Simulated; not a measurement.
# Na4H5C2Cl4: the cost of one run

Program: an electronic-structure code. Level of theory: DFT PBE+D3(BJ), scalar-relativistic, plane waves, PAW. These are calculated values, not measurements.

The COD cell was measured well above room temperature, so it is larger than a cold one.

2 further runs of the same task are left out: 2 set aside as unsound or not needed.

### Step 1. The system as given

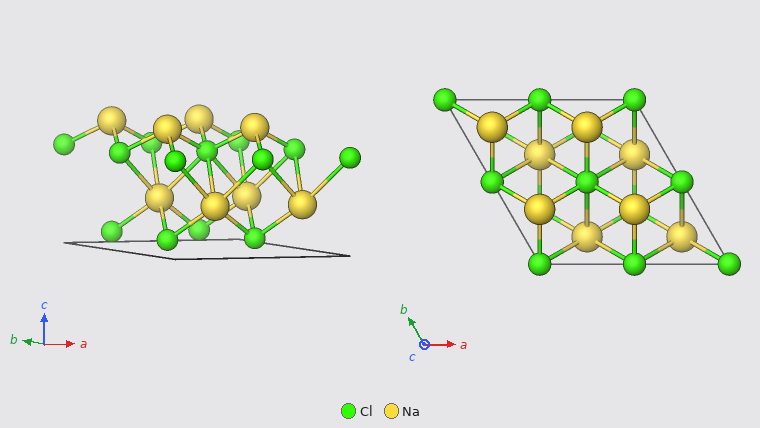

Start, viewed from the side (left, normal up) and from above (right); chlorine green, sodium yellow; 1×1 surface cells, with atoms on the cell's edges repeated; the outline under the slab is one cell, and the vacuum is left out.

As a file:

```
Cl Na
1.0
     7.88494    0.00000    0.00000
    -3.94247    6.82856    0.00000
     0.00000    0.00000   20.82852
Cl Na
8 8
Direct
  0.16667 0.33333 0.38409
  0.16667 0.83333 0.38409
  0.66667 0.33333 0.38409
  0.66667 0.83333 0.38409
  0.50000 0.50000 0.56717
  0.50000 0.00000 0.56717
  0.00000 0.50000 0.56717
  0.00000 0.00000 0.56717
  0.33333 0.16667 0.46136
  0.33333 0.66667 0.46136
  0.83333 0.16667 0.46136
  0.83333 0.66667 0.46136
  0.66667 0.33333 0.62288
  0.66667 0.83333 0.62288
  0.16667 0.33333 0.62288
  0.16667 0.83333 0.62288
```

Miller indices refer to the conventional cell of the relaxed bulk, Fm-3m (No. 225): a = 5.575 Å, b = 5.575 Å, c = 5.575 Å, α = 90.00°, β = 90.00°, γ = 90.00°.

It is a (111) slab, 4.8 Å thick as cut, with 16 Å of vacuum, in a 2×2 surface cell; its outer planes are Na (top) and Cl (bottom). An earlier relaxation, lower half held, gave -20549.6795 eV, work function 2.17 eV (top face), 8.41 eV (bottom face), dipole along +c 1.856 e·Å per cell.

### Step 2. butane, upright, over a hollow (nearest Na) site

input.yaml reads:

```yaml
crystal:
  lattice:
    - [7.8849376907, 0.0, 0.0]
    - [-3.9424688454, 6.8285563474, 0.0]
    - [0.0, 0.0, 28.249718499]
  atoms:
    - { symbol: Cl, position: [0.1666666667, 0.3333333333, 0.2831886625] }
    - { symbol: Cl, position: [0.1666666667, 0.8333333333, 0.2831886625] }
    - { symbol: Cl, position: [0.6666666667, 0.3333333333, 0.2831886625] }
    - { symbol: Cl, position: [0.6666666667, 0.8333333333, 0.2831886625] }
    - { symbol: Na, position: [0.3333333333, 0.1666666667, 0.3401628999] }
    - { symbol: Na, position: [0.3333333333, 0.6666666667, 0.3401628999] }
    - { symbol: Na, position: [0.8333333333, 0.1666666667, 0.3401628999] }
    - { symbol: Na, position: [0.8333333333, 0.6666666667, 0.3401628999] }
    - { symbol: Cl, position: [0.5, 0.5, 0.4181777104] }
    - { symbol: Cl, position: [0.5, 0.0, 0.4181777104] }
    - { symbol: Cl, position: [0.0, 0.5, 0.4181777104] }
    - { symbol: Cl, position: [0.0, 0.0, 0.4181777104] }
    - { symbol: Na, position: [0.6666666667, 0.3333333333, 0.4592473758] }
    - { symbol: Na, position: [0.6666666667, 0.8333333333, 0.4592473758] }
    - { symbol: Na, position: [0.1666666667, 0.3333333333, 0.4592473758] }
    - { symbol: Na, position: [0.1666666667, 0.8333333333, 0.4592473758] }
    - { symbol: C, position: [0.3979431811, 0.6491840537, 0.6895788745] }
    - { symbol: C, position: [0.4675992158, 0.6303394209, 0.6404916597] }
    - { symbol: C, position: [0.3507391717, 0.6619509784, 0.6015886172] }
    - { symbol: C, position: [0.4203952064, 0.6431063456, 0.5525014024] }
    - { symbol: H, position: [0.2410167188, 0.5378291894, 0.6944001615] }
    - { symbol: H, position: [0.4850050542, 0.6256237326, 0.7169915371] }
    - { symbol: H, position: [0.4174333379, 0.7977338196, 0.6944001615] }
    - { symbol: H, position: [0.4499923123, 0.4819188849, 0.6369199427] }
    - { symbol: H, position: [0.6256739024, 0.7407340188, 0.6369199427] }
    - { symbol: H, position: [0.3683460753, 0.8103715144, 0.6051603342] }
    - { symbol: H, position: [0.1926644851, 0.5515563805, 0.6051603342] }
    - { symbol: H, position: [0.4009050496, 0.4945565796, 0.5476801154] }
    - { symbol: H, position: [0.3333333333, 0.6666666667, 0.5250887399] }
    - { symbol: H, position: [0.5773216687, 0.7544612098, 0.5476801154] }
basis:
  ecutwfc: 420
kpoints:
  mp_grid: { grid: [2, 2, 1] }
hamiltonian:
  xc: pbe
  dispersion: d3bj
scf:
  occupations: { method: gaussian, width: 0.05 }
output:
  forces: true
  eigenvalues: true
  write_density: true
  write_potential: true
  elf: true
  volumetric_format: npy
relax:
  adjacent_minimum: "off"
  f_tol: 0.04
  max_steps: 100
  constraints: [{ sites: [0, 1, 2, 3, 4, 5, 6, 7] }]
efield:
  axis: 3
  dipole_correction: true
  ramp_width: 0.04
```

The run is started by

```sh
$ dft run input.yaml --threads 4 --pin off --max-ram 10240MiB --backend cpu --events-out ev --progress --plain --runs-dir out
```

Q: Estimate wall time and peak memory on 4 threads of Arm Neoverse V2, shared host.

About 2.5 min, with a peak of 3.1 GiB.
